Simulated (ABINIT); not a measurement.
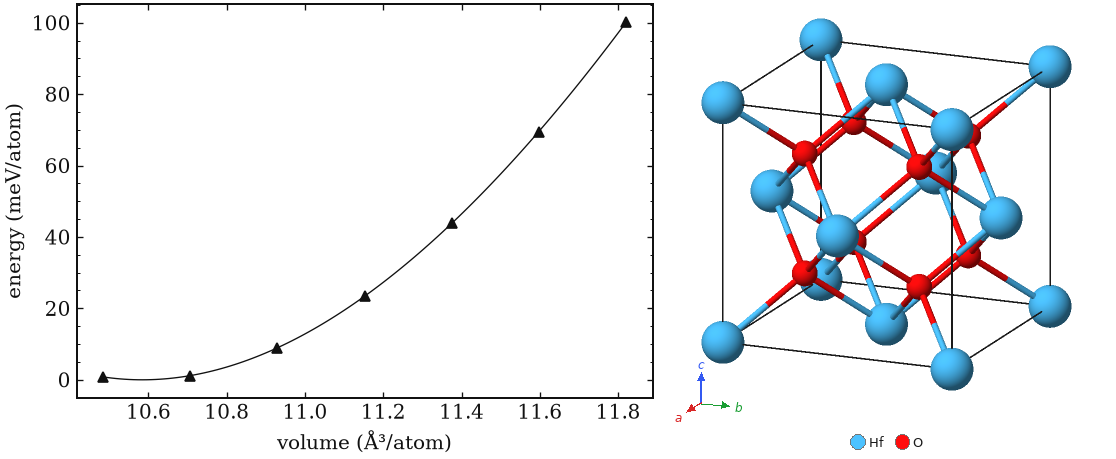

The figure shows the energy against volume for HfO₂, space group Fm-3m (No. 225). The conventional cell is drawn beside the plot.

Cell as given: a = 3.617 Å, b = 3.617 Å, c = 3.617 Å, α = 60.00°, β = 60.00°, γ = 60.00°; 3 atoms.

Calculation (ABINIT 10.8.3): plane-wave DFT, no spin polarisation; energies at scaled volumes of the given cell, shape and fractions fixed, counted from the fit's minimum, third-order Birch-Murnaghan fit. Level: PBEsol.

- k mesh: 9×9×9
- occupations: Fermi–Dirac
- smearing width: 0.05 eV
- potentials: JTH PAW PBE v2.0
- wave cutoff: 489.8 eV
- program settings: ecut fine grid 979.61 eV

What equilibrium volume and bulk modulus follow from the curve?

Answer. A third-order Birch–Murnaghan fit gives V0 = 10.58 Å³/atom, B0 = 269 GPa and B′ = 4.2.

Note: pressures at fixed basis lie under the slope of the energies; the cutoff is too low for a sound stress, which is left out.

The PBEsol equation of state behind this (3 atoms in its input) needed 2.6 min of wall time on one thread of Arm Neoverse V1. Command: `abinit run.abi > log 2>&1`. The host was shared, so the time is rough.
